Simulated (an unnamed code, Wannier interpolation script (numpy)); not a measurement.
# LaZn: Hall response under strain

Aim: follow the Hall conductivities of LaZn as the cell is strained.

Calculated with the unnamed code; PBE, plane waves, spinors with spin–orbit coupling; Wannier interpolation.

## 1. Starting point

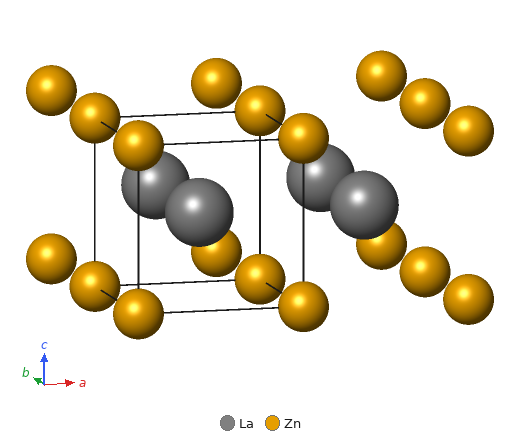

The cell as given, slightly off an axis (lanthanum grey, zinc orange). 2×2×1 cells are drawn. Some periodic images of atoms are drawn too.

The cell is taken from the Crystallography Open Database. 

## 2. The state with spin–orbit coupling, the unnamed code

A spin Hall current needs spin–orbit coupling here, so the states are spinors from the start. The run fixes the density and the energy scale for the windows of the Wannier step. A path through the zone is solved too, as a test for the model.

Input file input.yaml:

```yaml
crystal:
  lattice:
    - [3.75, 0.0, 0.0]
    - [0.0, 3.75, 0.0]
    - [0.0, 0.0, 3.75]
  atoms:
    - { symbol: La, position: [0.5, 0.5, 0.5] }
    - { symbol: Zn, position: [0.0, 0.0, 0.0] }
kpoints:
  mp_grid: { grid: [6, 6, 6] }
  band_path:
    path:
      - [0.0, 0.0, 0.0]
      - [0.0, 0.5, 0.0]
      - [0.5, 0.5, 0.0]
      - [0.0, 0.0, 0.0]
      - [0.5, 0.5, 0.5]
      - [0.0, 0.5, 0.0]
    npoints: 15
scf:
  occupations: { method: fermi_dirac, width: 0.05 }
  n_extra_bands: 37
  max_iter: 120
hamiltonian:
  xc: pbe
magnetization:
  noncollinear: true
  spin_orbit: true
output:
  write_bands: true
  eigenvalues: true
checkpoint:
  write: ck
```

Launch:

```sh
> dft run input.yaml --threads 4 --pin off --max-ram 9216MiB --backend cpu --events-out ev --progress --plain --runs-dir out
```

Numbers of over 12 decimals in the logs are rounded to 6 here.

Log:

```text
scf.n_extra_bands = 37 over 23 filled bands (N_el = 23.0): the run solves 60 bands
Engine: dft, x86_64-unknown-linux-gnu
Pseudopotentials: kind: paw_fr
Pseudopotential: La, paw_fr, valence charge 11, recommended cutoff 420 eV (normal), La.paw#standard-fr
Pseudopotential: Zn, paw_fr, valence charge 12, recommended cutoff 420 eV (normal), Zn.paw#standard-fr
Functional definition: PBE
[...]
k-point 0: bands = [... 19 lower, 4.7526, 10.3725, 10.3725, 10.3725, 10.3725, 12.4081, 12.4081, 12.4081, ... 33 higher]
  k-point 1: bands = [... 19 lower, 5.1861, 10.4749, 10.4749, 10.5085, 10.5085, 12.2428, 12.2428, 12.3837, ... 33 higher]
  k-point 2: bands = [... 19 lower, 6.2824, 9.6183, 9.6183, 10.7180, 10.7180, 12.1274, 12.1274, 12.2013, ... 33 higher]
  k-point 19: bands = [... 19 lower, 8.6809, 8.6862, 8.6862, 8.6862, 8.6862, 9.1972, 9.1972, 12.5721, ... 33 higher]
[key lines of the parts left out:]
SCF converged after 9 iterations
Magnetization: |M| = 0.0000 μB,  M = (+0.0000, +0.0000, +0.0000) μB
Free energy (F): -9575.144886 eV
Fermi energy:    10.740259 eV
```

Run time: 10 s. Hardware: 4 threads of Intel Xeon Platinum 8488C (Sapphire Rapids), shared host; peak memory 0.69 GiB.

This step gave:

| Quantity | Value |
| --- | --- |
| Fermi energy | 10.74 eV |

The run, held to time reversal, converged; its Fermi energy lies at 10.74 eV on this program's zero.

## 3. The Wannier set

The dense sums are done on a tight-binding model made from this coarse mesh. The frozen window covers the Fermi energy, where the model has to be best; the outer window reaches high to give the trial orbitals states to project on.

Trial orbitals: La 6s, La 6p, La 5d, La 4f, Zn 4s, Zn 4p and Zn 3d (50 spinor functions). The windows are counted from the Fermi energy of the run before: outer to 28.1 eV above it, frozen to 3.0 eV.

input.yaml, the sections that differ from step 2:

```yaml
kpoints:
  mp_grid: { grid: [6, 6, 6] }
checkpoint:
  read: ck
output:
  wannier:
    kmesh: [4, 4, 4]
    projections:
      - { species: La, l: s, shell: 6 }
      - { species: La, l: p, shell: 6 }
      - { species: La, l: d, shell: 5 }
      - { species: La, l: f, shell: 4 }
      - { species: Zn, l: s, shell: 4 }
      - { species: Zn, l: p, shell: 4 }
      - { species: Zn, l: d, shell: 3 }
    seedname: w
    disentanglement: { window: [3.49, 38.82], frozen_window: [3.49, 13.74] }
# crystal, scf, hamiltonian, magnetization: as in step 2
```

Log:

```text
La: projections on atomic orbitals take those of the free atom [Kr 4d10] 4f0 5s2 5p6 5d1 6s2, of charge +0.00 (hamiltonian.pseudopotentials.projection_atoms); the dataset's partial waves leave at most 8.5e-6 of an orbital's norm unspanned inside its sphere
[...]
k-point 0: bands = [... 19 lower, 4.7527, 10.3725, 10.3725, 10.3725, 10.3725, 12.4081, 12.4081, 12.4081, ... 33 higher]
  k-point 1: bands = [... 19 lower, 5.1861, 10.4749, 10.4749, 10.5085, 10.5085, 12.2428, 12.2428, 12.3837, ... 33 higher]
  k-point 2: bands = [... 19 lower, 6.2824, 9.6183, 9.6183, 10.7180, 10.7180, 12.1274, 12.1274, 12.2012, ... 33 higher]
  k-point 19: bands = [... 19 lower, 8.6809, 8.6862, 8.6862, 8.6862, 8.6862, 9.1972, 9.1972, 12.5721, ... 33 higher]
[key lines of the parts left out:]
SCF converged after 2 iterations
Magnetization: |M| = 0.0000 μB,  M = (+0.0000, +0.0000, +0.0000) μB
Free energy (F): -9575.144886 eV
Fermi energy:    10.740254 eV
```

Run time: 12 s. Hardware: 4 threads; peak memory 0.78 GiB; 35 s of CPU time.

The run warns that some states missed the solver's threshold; the test on the path below shows whether that reached the model.

The run wrote the overlaps, projections and energies for the next step.

## 4. Berry-phase sums

The spin Berry curvature peaks sharply where spin–orbit coupling splits states near the Fermi energy, so the sum is repeated on finer meshes, and a temperature smooths the occupation step.

A script picks the subspace from the projections, lowers the spread by a short descent, and takes spin and orbital operators from the orthonormalised projections. Pairs of states closer than 0.02 eV are damped in the spin and orbital sums (the key broadening serves the optics alone). Meshes are rounded to multiples of the Wannier mesh, and the results are averaged over the point group, which imposes its zeros and equalities. The tops of the windows are set anew from the energies on the Wannier mesh. 

Input file berry.in:

```
seed = w
model = projections
fermi_energy = 10.74026
temperature = 300
threads = 4
electrons = 15
meshes = 20 20 20  44 44 44  68 68 68
reduce_mesh = true
outer_window = 3.49 34.90
frozen_window = 3.49 13.74
subspace_iterations = 15
spread_steps = 150
start = atomic
broadening = 0.1
bands_file = bands.tsv
path = 0 0 0  0 0.5 0  0.5 0.5 0  0 0 0  0.5 0.5 0.5  0 0.5 0
check_window = 1.5
```

Launch:

```sh
> python berry.py berry.in
```

Log:

```text
Wannier interpolation of Berry-phase quantities

 bands 88, functions 50, k-points 64 (4 4 4), neighbours 6
 states in the outer window: 66 to 78; frozen: 30 to 36
 subspace: Omega_I = 48.4936 A^2 after 15 iterations; least singular value of the projections 5.27e-02; spread descent 150 steps; share on the trial orbitals 0.9942
 total spread 63.0283 A^2
   n      centre (A)                     spread (A^2)
   1    0.9483    1.6993    1.9386     2.0643
   2    1.7725    0.8920    1.8189     2.1579
   3    1.5953    1.6226    1.0313     2.0207
   4    1.6541    1.6316    2.7681     2.0708
   5    2.7154    1.5412    2.0168     1.9836
   6    2.8032    1.6158    1.7698     2.0624
[...]
sums are averaged over 96 operations of the point group (48 with time reversal)
 Fermi level of the model for 15 electrons at 300 K: 10.7803 eV (+40 meV from the typed one)

 bands on the path within 1.5 eV of the Fermi level: miss against the run's own, r.m.s. 15.1 meV, largest 55 meV (836 levels)
 model ready after 39 s

 anomalous Hall conductivity at the Fermi level (S/cm)
   mesh            T = 0: yz          zx          xy    |  T: yz          zx          xy       seconds   points summed
   20   20   20          0.0         0.0         0.0  |         0.0         0.0         0.0      17.5      8000
   44   44   44          0.0         0.0         0.0  |         0.0         0.0         0.0       7.6      3584
   68   68   68          0.0         0.0         0.0  |         0.0         0.0         0.0      22.1     10560
 mesh 20 20 20: spin Hall z:xy x:yz y:zx     446.9     446.9     446.9; orbital    2788.0    2788.0    2788.0; Nernst   0.000   0.000   0.000
 mesh 44 44 44: spin Hall z:xy x:yz y:zx     449.7     449.7     449.7; orbital    2814.1    2814.1    2814.1; Nernst   0.000   0.000   0.000
 mesh 68 68 68: spin Hall z:xy x:yz y:zx     455.5     455.5     455.5; orbital    2818.5    2818.5    2818.5; Nernst   0.000   0.000   0.000
 largest part removed by the averaging on the shifted mesh 20 20 20 (noise of model and mesh): ahc 10, shc 38, ohc 52

 at the Fermi level, T = 300 K: states below 14.999, density of states 1.939 /eV a cell
[...]
plasma energies xx yy zz (eV):    4.677    4.677    4.677
[...]
spin Hall conductivity ((hbar/e) S/cm); rows current, columns field
   x         0.0        0.0        0.0
             0.0        0.0      455.5
             0.0     -455.5        0.0
   y         0.0        0.0     -455.5
             0.0        0.0        0.0
           455.5        0.0        0.0
   z         0.0      455.5        0.0
          -455.5        0.0        0.0
             0.0        0.0        0.0
 orbital (atom-centred) Hall conductivity ((hbar/e) S/cm); rows current, columns field
   x         0.0        0.0        0.0
             0.0        0.0     2818.5
             0.0    -2818.5        0.0
   y         0.0        0.0    -2818.5
             0.0        0.0        0.0
          2818.5        0.0        0.0
   z         0.0     2818.5        0.0
         -2818.5        0.0        0.0
             0.0        0.0        0.0
[...]
done after 86 s
```

The job ended after 87 s (4 threads; peak memory 0.51 GiB).

Counting electrons on the dense mesh moves the Fermi energy by +40 meV from the typed one; the mesh and smearing of the self-consistent run and the miss of the model all enter. All sums of the script use the moved value.

The model follows the run's bands within 1.5 eV of the Fermi energy to 15 meV r.m.s. and 55 meV at worst, inside the 50 and 400 meV that were set as limits.

On the meshes from coarse to fine the spin Hall component z:xy at 300 K reads 447, 450 and 456 (hbar/e) S/cm. The last step changes it by about 1 %, so at the Fermi energy the sum has settled for this model.

T = 300 K, mesh [68, 68, 68]. The spin Hall conductivity, z:xy = x:yz = y:zx by shift of the Fermi energy, zero at the neutral filling:

```tsv
shift of the Fermi energy (eV)	spin Hall conductivity, z:xy = x:yz = y:zx ((hbar/e) S/cm)
-1.50	2.9
-1.25	23.7
-1.00	218
-0.75	270
-0.50	302
-0.25	442
0.00	455
0.25	84.4
0.50	-112
0.75	-66
1.00	-124
1.25	26.4
1.50	404
```

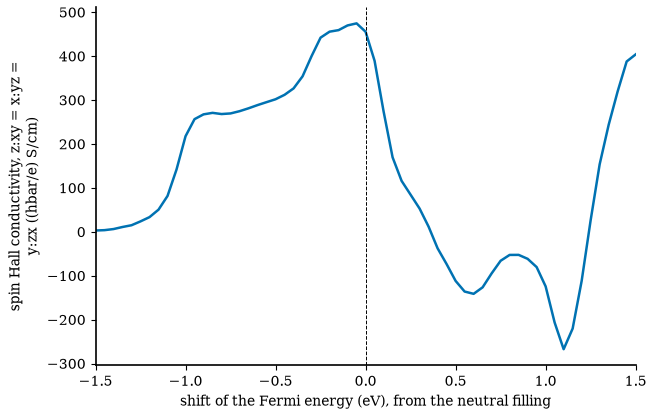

Spin Hall conductivity, z:xy = x:yz = y:zx, plotted against shift of the Fermi energy.

## 5. Self-consistent run, the unnamed code

The cell is changed (volume strain +0.030, counted from the unstrained cell), and the chain is run anew.

The cell differs from the one that the last finished run ended in (a 3.750 → 3.787 Å, b 3.750 → 3.787 Å, c 3.750 → 3.787 Å).

input.yaml, the sections that differ from step 3:

```yaml
crystal:
  lattice:
    - [3.78713113, 0.0, 0.0]
    - [0.0, 3.78713113, 0.0]
    - [0.0, 0.0, 3.78713113]
  atoms:
    - { symbol: La, position: [0.5, 0.5, 0.5] }
    - { symbol: Zn, position: [0.0, 0.0, 0.0] }
kpoints:
  mp_grid: { grid: [6, 6, 6] }
  band_path:
    path:
      - [0.0, 0.0, 0.0]
      - [0.0, 0.5, 0.0]
      - [0.5, 0.5, 0.0]
      - [0.0, 0.0, 0.0]
      - [0.5, 0.5, 0.5]
      - [0.0, 0.5, 0.0]
    npoints: 15
output:
  write_bands: true
  eigenvalues: true
checkpoint:
  write: ck
# scf, hamiltonian, magnetization: as in step 3
```

Launch:

```sh
> dft run input.yaml --threads 4 --pin off --max-ram 9216MiB --backend cpu --events-out ev --progress --plain --runs-dir out
```

Log:

```text
[...]
Crystal: 2 atoms, lattice volume = 54.316 Å³
Basis set: ecut = 420 eV, 1045 PW (Γ)
Bands: 60, of which v1, the nominal top of the filled ones, is band 23 counted from 1 (22 counted from 0)
Symmetry: 48 space group operations + 48 with time reversal
[...]
k-points: 20 of 216
Projection manifold: j_resolved (fully-relativistic pseudo-atomic orbitals)
[...]
k-point 0: bands = [... 19 lower, 4.4479, 10.0235, 10.0235, 10.0235, 10.0235, 11.9612, 11.9612, 11.9612, ... 33 higher]
  k-point 1: bands = [... 19 lower, 4.8644, 10.1245, 10.1245, 10.1368, 10.1368, 11.8086, 11.8086, 11.9414, ... 33 higher]
  k-point 2: bands = [... 19 lower, 5.9280, 9.2301, 9.2301, 10.3642, 10.3642, 11.7234, 11.7234, 11.7908, ... 33 higher]
  k-point 19: bands = [... 19 lower, 8.3923, 8.3963, 8.3963, 8.3963, 8.3963, 8.8083, 8.8083, 12.1138, ... 33 higher]
[key lines of the parts left out:]
SCF converged after 9 iterations
Magnetization: |M| = 0.0000 μB,  M = (+0.0000, +0.0000, +0.0000) μB
Free energy (F): -9575.142979 eV
Fermi energy:    10.371711 eV
```

Wall time 9.3 s (4 threads); peak memory 0.7 GiB.

Read from the output:

| Property | Result |
| --- | --- |
| Fermi energy | 10.37 eV |

The run, held to time reversal, converged; its Fermi energy lies at 10.37 eV on this program's zero.

## 6. Wannier functions

The Wannier step is made anew for this run.

Trial orbitals: La 6s, La 6p, La 5d, La 4f, Zn 4s, Zn 4p and Zn 3d (50 spinor functions). The windows are counted from the Fermi energy of the run before: outer to 27.5 eV above it, frozen to 3.0 eV.

input.yaml, the sections that differ from step 5:

```yaml
kpoints:
  mp_grid: { grid: [6, 6, 6] }
checkpoint:
  read: ck
output:
  wannier:
    kmesh: [4, 4, 4]
    projections:
      - { species: La, l: s, shell: 6 }
      - { species: La, l: p, shell: 6 }
      - { species: La, l: d, shell: 5 }
      - { species: La, l: f, shell: 4 }
      - { species: Zn, l: s, shell: 4 }
      - { species: Zn, l: p, shell: 4 }
      - { species: Zn, l: d, shell: 3 }
    seedname: w
    disentanglement: { window: [3.16, 37.91], frozen_window: [3.16, 13.37] }
# crystal, scf, hamiltonian, magnetization: as in step 5
```

Log:

```text
[...]
Crystal: 2 atoms, lattice volume = 54.316 Å³
Basis set: ecut = 420 eV, 1045 PW (Γ)
Bands: 60, of which v1, the nominal top of the filled ones, is band 23 counted from 1 (22 counted from 0)
Symmetry: 48 space group operations + 48 with time reversal
[...]
k-points: 20 of 216
Projection manifold: j_resolved (fully-relativistic pseudo-atomic orbitals)
[...]
k-point 0: bands = [... 19 lower, 4.4479, 10.0234, 10.0234, 10.0234, 10.0234, 11.9611, 11.9611, 11.9611, ... 33 higher]
  k-point 1: bands = [... 19 lower, 4.8644, 10.1245, 10.1245, 10.1368, 10.1368, 11.8086, 11.8086, 11.9413, ... 33 higher]
  k-point 2: bands = [... 19 lower, 5.9280, 9.2301, 9.2301, 10.3642, 10.3642, 11.7234, 11.7234, 11.7908, ... 33 higher]
  k-point 19: bands = [... 19 lower, 8.3923, 8.3963, 8.3963, 8.3963, 8.3963, 8.8083, 8.8083, 12.1137, ... 33 higher]
[key lines of the parts left out:]
SCF converged after 3 iterations
Magnetization: |M| = 0.0000 μB,  M = (+0.0000, +0.0000, +0.0000) μB
Free energy (F): -9575.142979 eV
Fermi energy:    10.371696 eV
```

It took 10 s on 4 threads; peak memory 0.79 GiB.

The run warns that some states missed the solver's threshold; the test on the path below shows whether that reached the model.

The run wrote the overlaps, projections and energies for the next step.

## 7. Interpolation on dense meshes

The script again builds its own model from the overlaps and sums it.

Input file berry.in:

```
seed = w
model = projections
fermi_energy = 10.37171
temperature = 300
threads = 4
electrons = 15
meshes = 20 20 20  44 44 44  68 68 68
reduce_mesh = true
outer_window = 3.16 33.96
frozen_window = 3.16 13.37
subspace_iterations = 15
spread_steps = 150
start = atomic
l_leaves_out = 2 6  # p shells of the metals
broadening = 0.05
bands_file = bands.tsv
path = 0 0 0  0 0.5 0  0.5 0.5 0  0 0 0  0.5 0.5 0.5  0 0.5 0
check_window = 1.5
```

Launch:

```sh
> python berry.py berry.in
```

Log:

```text
Wannier interpolation of Berry-phase quantities

 bands 88, functions 50, k-points 64 (4 4 4), neighbours 6
 states in the outer window: 66 to 78; frozen: 30 to 36
 subspace: Omega_I = 48.9795 A^2 after 15 iterations; least singular value of the projections 5.62e-02; spread descent 150 steps; share on the trial orbitals 0.9946
 total spread 63.5496 A^2
   n      centre (A)                     spread (A^2)
   1    2.8345    1.9796    2.0023     2.0736
   2    2.8515    1.7222    1.9378     2.1212
   3    2.2875    2.0872    1.1221     1.9710
   4    2.1414    1.5420    1.1232     1.9717
   5    1.0582    2.0874    2.1602     1.9712
   6    1.1358    1.4947    2.0201     1.9060
[...]
sums are averaged over 96 operations of the point group (48 with time reversal)
 Fermi level of the model for 15 electrons at 300 K: 10.4108 eV (+39 meV from the typed one)

 bands on the path within 1.5 eV of the Fermi level: miss against the run's own, r.m.s. 15.1 meV, largest 65 meV (925 levels)
 model ready after 35 s

 anomalous Hall conductivity at the Fermi level (S/cm)
   mesh            T = 0: yz          zx          xy    |  T: yz          zx          xy       seconds   points summed
   20   20   20          0.0         0.0         0.0  |         0.0         0.0         0.0      14.4      8000
   44   44   44          0.0         0.0         0.0  |         0.0         0.0         0.0       6.9      3584
   68   68   68          0.0         0.0         0.0  |         0.0         0.0         0.0      19.6     10560
 mesh 20 20 20: spin Hall z:xy x:yz y:zx     441.7     441.7     441.7; orbital    2901.7    2901.7    2901.7; Nernst   0.000   0.000   0.000
 mesh 44 44 44: spin Hall z:xy x:yz y:zx     432.6     432.6     432.6; orbital    2881.4    2881.4    2881.4; Nernst   0.000   0.000   0.000
 mesh 68 68 68: spin Hall z:xy x:yz y:zx     432.6     432.6     432.6; orbital    2884.7    2884.7    2884.7; Nernst   0.000   0.000   0.000
 largest part removed by the averaging on the shifted mesh 20 20 20 (noise of model and mesh): ahc 9, shc 37, ohc 52

 at the Fermi level, T = 300 K: states below 15.000, density of states 2.028 /eV a cell
[...]
plasma energies xx yy zz (eV):    4.513    4.513    4.513
[...]
spin Hall conductivity ((hbar/e) S/cm); rows current, columns field
   x         0.0        0.0        0.0
             0.0        0.0      432.6
             0.0     -432.6        0.0
   y         0.0        0.0     -432.6
             0.0        0.0        0.0
           432.6        0.0        0.0
   z         0.0      432.6        0.0
          -432.6        0.0        0.0
             0.0        0.0        0.0
 orbital (atom-centred) Hall conductivity ((hbar/e) S/cm); rows current, columns field
   x         0.0        0.0        0.0
             0.0        0.0     2884.7
             0.0    -2884.7        0.0
   y         0.0        0.0    -2884.7
             0.0        0.0        0.0
          2884.7        0.0        0.0
   z         0.0     2884.7        0.0
         -2884.7        0.0        0.0
             0.0        0.0        0.0
[...]
done after 76 s
```

Elapsed: 76 s, on 4 threads; peak memory 0.51 GiB; 3.4 min of CPU time.

Counting electrons on the dense mesh moves the Fermi energy by +39 meV from the typed one; the mesh and smearing of the self-consistent run and the miss of the model all enter. All sums of the script use the moved value.

The model follows the run's bands within 1.5 eV of the Fermi energy to 15 meV r.m.s. and 65 meV at worst, inside the 50 and 400 meV that were set as limits.

On the meshes from coarse to fine the spin Hall component z:xy at 300 K reads 442, 433 and 433 (hbar/e) S/cm. The last step changes it by under 1 %, so at the Fermi energy the sum has settled for this model.

[end of part 1 of 2]

[Logs and program files are shortened in this print: banners, set-up blocks, solver, clock and traceback lines can be left out without a mark of their own.]

[Logs are printed without paths, hosts, clocks, repeated set-up lines and the standing remarks that a program may print on its own settings, such as how far it seeks lower states.]

[Hosts, paths, dates, database ids (printed as entryN), source tags and the programs' standing remarks are cut or masked in the printed files.]

[Where a cell is said to come from a database of computed structures, the database is the Materials Project.]

[Lattice constants of own cells that a recipe calls measured were typed without a cited source.]
